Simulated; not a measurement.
Single-point calculation of LaAlCuNi3

System: LaAlCuNi3 (P2/m, 6 atoms in the cell).
Method: DFT, PBEsol, plane waves, PAW, no spin polarisation.

The structure derives from a Materials Project entry. Figures and captions count atoms from 1; the log counts them from 0 in places.

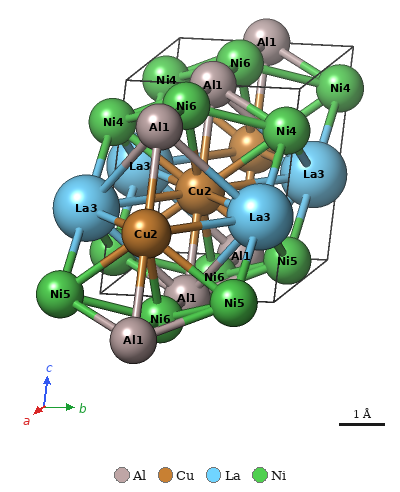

*The input geometry (ball-and-stick view of the cell of the calculation, repeated 2 × 1 × 1, seen slightly off an axis; atoms are numbered from 1 in the order of the input). An atom can appear more than once, as a periodic image.*

Results in brief:

| quantity | value |
| --- | --- |
| outcome | converged |
| space group (tolerance 0.01 Å) | P2/m (10) |
| electrons treated | 87 |
| free energy | −30691.9046 eV |
| Fermi energy | 14.932 eV |
| gap on the k-point mesh | none (metallic) |
| pressure | 0.01 GPa |
| largest force (length of the vector) | 0.002 eV/Å |
| hardware | 8 threads of Arm Neoverse V2, 24 GiB of memory available, shared host |
| wall time | 6.6 s (CPU time 50 s) |
| peak memory | 0.96 GiB |

Notes:

Settings chosen away from the usual ones: scf.convergence.dr2_threshold set to 1e-06. The program warns: the SCF threshold is loose for the printed forces; the SCF threshold is looser than advised for the printed stress. The run has no spin polarisation, so a magnetic state may lie lower.

The input:
```yaml
crystal:
  lattice:
    - [4.9418320367, 0.0, -0.0002520464]
    - [0.0, 4.0309956701, 0.0]
    - [-2.4002679701, 0.0, 4.430026818]
  atoms:
    - { symbol: Al, position: [0.0, 0.5, 0.0] }
    - { symbol: Cu, position: [0.0, 0.5, 0.5] }
    - { symbol: La, position: [0.5, 0.0, 0.5] }
    - { symbol: Ni, position: [0.1731879734, 0.0, 0.8387488721] }
    - { symbol: Ni, position: [0.8268120266, 0.0, 0.1612511279] }
    - { symbol: Ni, position: [0.5, 0.5, 0.0] }
basis:
  ecutwfc: 420
kpoints:
  mp_grid: { grid: [8, 8, 8] }
hamiltonian:
  xc: pbesol
scf:
  occupations: { method: gaussian, width: 0.05 }
  convergence: { dr2_threshold: 1.0e-06 }
output:
  forces: true
  eigenvalues: true
  stress: true
```

Command:
```bash
dft run input.yaml --threads 8 --pin off --max-ram 14336MiB --backend cpu --events-out ev --progress --plain --runs-dir out
```

Output:
```
Warning: scf.convergence.dr2_threshold = 1e-6 eV is looser than this run's default, which is 1e-7 eV or tighter. The error in the forces grows as the threshold's square root, so leave the key out unless less accurate forces are enough
Warning: output.stress: scf.convergence.dr2_threshold = 1e-6 eV is looser than the 6e-10 eV advised for a printed stress (1e-10 eV for each atom of the cell: 6). What an SCF threshold leaves in a stress goes as its square root, and in the free energy as the threshold itself, and one threshold admits the most on a small cell: of the crystals measured, under no hybrid functional and no lock of the moments, on runs that ended without the residual-converged pass, on stresses that held no estimate of that error, the worst erred by over 100 MPa in a component at 1e-7 eV an atom and by under 5 at 1e-10. Set scf.convergence.dr2_threshold to 6e-10 eV or tighter. The threshold is an SCF's pass mark: one that does not reach it within its budget of iterations ends unconverged, or closes short of it on a stop that the run arms, and scf.convergence.dr2_threshold's page says what that costs each kind of run
Engine: dft, aarch64-unknown-linux-gnu
Pseudopotentials: kind: paw
Pseudopotential: Al, paw, valence charge 3, recommended cutoff 420 eV (normal), Al.paw
Pseudopotential: Cu, paw, valence charge 19, recommended cutoff 420 eV (normal), Cu.paw
Pseudopotential: La, paw, valence charge 11, recommended cutoff 420 eV (normal), La.paw
Pseudopotential: Ni, paw, valence charge 18, recommended cutoff 420 eV (normal), Ni.paw
Functional definition: PBEsol
  exchange = pbesol_x
  correlation = pbesol_c
Crystal: 6 atoms, lattice volume = 88.246 Å³
Basis set: ecut = 420 eV, 1723 PW (Γ), exchange–correlation on 72×54×72 points (8 copies of the dense FFT grid, shifted against one another)
Bands: 53, of which v1, the nominal top of the filled ones, is band 44 counted from 1 (43 counted from 0)
Symmetry: 4 space group operations
Space group: P2/m (ITA 10), of the structure as read, at distance tolerance 4.5e-5 Å
k-points: 170 of 512
Non-local potential: Al, projectors of the file, l = 0: 2, l = 1: 2, l = 2: 1
Non-local potential: Cu, projectors of the file, l = 0: 3, l = 1: 2, l = 2: 3, l = 3: 1
Non-local potential: La, projectors of the file, l = 0: 3, l = 1: 2, l = 2: 2, l = 3: 3
Non-local potential: Ni, projectors of the file, l = 0: 3, l = 1: 2, l = 2: 3, l = 3: 1
PAW form: soft (Blöchl's): semilocal exchange-correlation on the pseudo side does not see the compensation charge
PAW frozen core: Al, regenerated for the run's functional, and the local potential with it (the file was generated under x = pbe(κ = 0.804, μ = 0.2195149727645171), c = pbe(β = 0.06672455060314922))
PAW frozen core: Cu, regenerated for the run's functional, and the local potential with it (the file was generated under x = pbe(κ = 0.804, μ = 0.2195149727645171), c = pbe(β = 0.06672455060314922))
PAW frozen core: La, regenerated for the run's functional, and the local potential with it (the file was generated under x = pbe(κ = 0.804, μ = 0.2195149727645171), c = pbe(β = 0.06672455060314922))
PAW frozen core: Ni, regenerated for the run's functional, and the local potential with it (the file was generated under x = pbe(κ = 0.804, μ = 0.2195149727645171), c = pbe(β = 0.06672455060314922))
PAW one-centre angular grid: Al, 110 points (default); XC on 64 Gauss nodes
PAW one-centre angular grid: Cu, 590 points (default); XC on 64 Gauss nodes
PAW one-centre angular grid: La, 590 points (default); XC on 64 Gauss nodes
PAW one-centre angular grid: Ni, 590 points (default); XC on 64 Gauss nodes
Initial density: superposition of atomic densities (neutral atoms: chi_scale 0, normalization atom), corrected by the library's trained network
Initial wavefunctions: pseudopotential atomic-orbital guess
Functional: x = pbesol(κ = 0.804, μ = 0.12345679012345678), c = pbesol(β = 0.046)
SCF iter   1: F=—  HF=-30691.951380 eV  |F-HF|=—  |Δ(HF+E_count)|=         —  Δρ=2.63e-2  dr2=4.23e-1  ethr=1.77e-3  ⟨swp⟩=5.8  Hψ=32533  notcnv=0  defer=10
preconditioner: auto → Kerker (q_TF=auto, 2.722 Å⁻¹)  [metal: Δε(μ)=0.017 eV  Ē_g=6.155 eV  σ=0.050 eV  W_gap=0.19  n_scr=26 (ndim 8)  ℏωp=28.8 eV  f_vac=0.000  D(μ)=3.38/eV (n_scr^D=26)]
SCF iter   2: F=—  HF=-30691.907738 eV  |F-HF|=—  |Δ(HF+E_count)|=   4.36e-2  Δρ=5.73e-3  dr2=2.51e-2  ethr=4.86e-4  ⟨swp⟩=2.5  Hψ=17212  notcnv=0  defer=573
SCF iter   3: F=—  HF=-30691.905155 eV  |F-HF|=—  |Δ(HF+E_count)|=   2.58e-3  Δρ=2.17e-3  dr2=3.76e-3  ethr=2.88e-5  ⟨swp⟩=2.0  Hψ=13385  notcnv=0  defer=679
SCF iter   4: F=—  HF=-30691.904578 eV  |F-HF|=—  |Δ(HF+E_count)|=   5.77e-4  Δρ=6.76e-4  dr2=4.87e-4  ethr=4.32e-6  ⟨swp⟩=2.0  Hψ=12630  notcnv=0  defer=679
SCF iter   5: F=—  HF=-30691.904610 eV  |F-HF|=—  |Δ(HF+E_count)|=   3.24e-5  Δρ=2.89e-4  dr2=5.98e-5  ethr=5.60e-7  ⟨swp⟩=2.0  Hψ=12690  notcnv=0  defer=679
SCF iter   6: F=—  HF=-30691.904614 eV  |F-HF|=—  |Δ(HF+E_count)|=   3.19e-6  Δρ=1.04e-4  dr2=1.20e-5  ethr=6.87e-8  ⟨swp⟩=2.6  Hψ=14288  notcnv=0  defer=679
SCF iter   7: F=—  HF=-30691.904612 eV  |F-HF|=—  |Δ(HF+E_count)|=   1.48e-6  Δρ=3.97e-5  dr2=1.63e-6  ethr=1.38e-8  ⟨swp⟩=2.4  Hψ=13653  notcnv=0  defer=679
SCF iter   8: F=-30691.904612 eV  HF=-30691.904612 eV  |F-HF|=2.53e-7  |Δ(HF+E_count)|=   2.84e-7  Δρ=1.92e-5  dr2=2.72e-7  ethr=1.15e-9  ⟨swp⟩=9.6  Hψ=40687  notcnv=0
SCF 1 converged in 8 iterations: F = -30691.904612 eV  dr2 = 2.72e-7
  greatest PAW one-centre occupation: 1.001 electrons in one spin orbital (limit 2), on the Ni atom at site 4 (counted from 0), in its partial waves of l = 1
SCF converged after 8 iterations
Free energy (F): -30691.904612 eV
Harris-Foulkes:  -30691.904612 eV  (|F-HF|=2.53e-7)
Internal energy: -30691.900547 eV  (E = F + TS)
E sigma→0 (E₀):  -30691.902580 eV
Entropy (-TS):   -0.004064 eV (-0.677 meV/atom)
Fermi energy:    14.932266 eV
--- Per-component energies (eV) ---
  E_band       = -1381.320117
  E_kinetic    = 1374.760642
  E_local      = -18890.477775  (includes V_loc(G=0)·N_el)
  E_nonlocal   = 2410.544094
  E_hartree    = 8221.523417
  E_xc         = -523.196561
  E_vxc        = -623.648798  (∫ρ·V_xc dr)
  E_paw        = -12198.445465  (= ΣΔE_a)
  E_vpaw       = -2095.511012  (= ΣTr[D̂ρ^β])
  E_aug_tail   = 0.001644  (compensation charges beyond the density's cutoff)
  E_ewald      = -11087.597260
  E_core_change = 0.986717  (= ΣΔE_core)
  E_smearing   = -0.004064  (= −TS)
  E_closure    = -0.000000  (closes the sum)
  Σ components = -30691.904612   (vs F -30691.904612, Δ=0.00e0)
--- Forces (eV/Å), atoms counted from 1 ---
  atom   1  Al    -0.00000000     0.00000000    -0.00000000
  atom   2  Cu     0.00000000     0.00000000    -0.00000000
  atom   3  La     0.00000000     0.00000000    -0.00000000
  atom   4  Ni    -0.00198980     0.00000000     0.00056556
  atom   5  Ni     0.00198980    -0.00000000    -0.00056556
  atom   6  Ni     0.00000000     0.00000000     0.00000000
  max |Σ_I F_I| component: 4.34e-19 eV/Å
--- Stress (GPa, compression-positive) ---
        0.005872      -0.000000      -0.019267
       -0.000000      -0.016317      -0.000000
       -0.019267      -0.000000       0.031012
  P = ⅓ Tr σ = 0.0069 GPa (0.069 kbar)
--- Band table (eV; the first three rows and the last of 170) ---
  k-point 0: bands = ["-97.7788", "-87.8162", "-87.7450", "-87.7443", "-55.3559", "-55.2600", "-55.2571", "-48.4538", "-48.4422", "-48.4166", "-48.3215", "-48.2902", "-48.2521", "-48.2407", "-48.2310", "-48.2283", "-16.8506", "-0.8335", "-0.7689", "-0.5349", "6.2854", "10.4655", "10.8661", "11.1792", "11.1804", "11.3570", "11.3576", "11.3735", "12.2101", "12.3253", "12.4780", "12.6456", "12.7701", "13.0031", "13.1563", "13.3367", "13.5154", "13.6034", "13.8673", "14.0402", "14.4187", "14.6220", "14.8697", "15.1170", "15.1267", "15.5111", "15.9231", "16.7020", "17.9083", "17.9242", "17.9329", "18.2224", "18.2650"]
  k-point 1: bands = ["-97.7788", "-87.8162", "-87.7450", "-87.7443", "-55.3559", "-55.2600", "-55.2571", "-48.4538", "-48.4423", "-48.4166", "-48.3214", "-48.2902", "-48.2522", "-48.2403", "-48.2309", "-48.2288", "-16.8496", "-0.8530", "-0.7808", "-0.5344", "6.4475", "10.3935", "10.8659", "10.9242", "11.2039", "11.2383", "11.3328", "11.6296", "12.2648", "12.3109", "12.4821", "12.6835", "12.7905", "13.0269", "13.1240", "13.2756", "13.5090", "13.5681", "13.8780", "14.0294", "14.2258", "14.4618", "14.7306", "15.1509", "15.2551", "15.6878", "16.0958", "16.9011", "17.8841", "17.9194", "17.9305", "18.1256", "18.2077"]
  k-point 2: bands = ["-97.7788", "-87.8162", "-87.7449", "-87.7444", "-55.3559", "-55.2600", "-55.2571", "-48.4537", "-48.4423", "-48.4167", "-48.3214", "-48.2902", "-48.2523", "-48.2389", "-48.2307", "-48.2301", "-16.8473", "-0.9099", "-0.7975", "-0.5332", "6.8946", "9.8639", "10.8440", "11.0443", "11.2174", "11.2384", "11.3063", "11.6951", "12.2985", "12.3175", "12.4771", "12.7568", "12.8362", "12.9286", "13.0480", "13.2495", "13.4607", "13.4865", "13.8600", "13.8968", "14.0678", "14.2109", "14.6295", "14.7805", "15.4845", "16.2853", "16.5705", "17.3026", "17.7994", "17.9039", "17.9128", "18.0447", "18.0840"]
  k-point 169: bands = ["-97.7788", "-87.8150", "-87.7455", "-87.7450", "-55.3559", "-55.2600", "-55.2571", "-48.4762", "-48.4183", "-48.3821", "-48.3744", "-48.2869", "-48.2451", "-48.2342", "-48.2299", "-48.2298", "-16.8112", "-1.0301", "-0.8494", "-0.7688", "9.1250", "9.6234", "9.8149", "10.4208", "11.1563", "11.3132", "11.5772", "11.7540", "11.8992", "12.1399", "12.2994", "12.5619", "12.7929", "12.9261", "13.1120", "13.1982", "13.2751", "13.3695", "13.6598", "14.0255", "14.0972", "14.2069", "14.2900", "14.6328", "15.7644", "16.3840", "16.5303", "17.6628", "17.7933", "17.9011", "18.0252", "18.0691", "18.1137"]
```

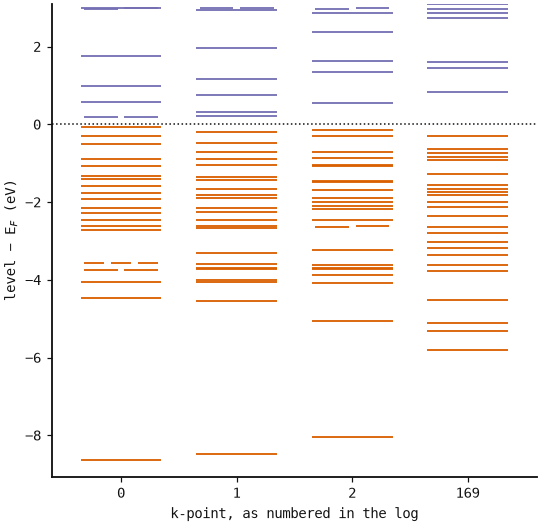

*Kohn–Sham levels near the Fermi level (dotted) at the few k-points that the log prints; levels within 0.02 eV of each other stand side by side.*

The system is metallic on the full mesh.
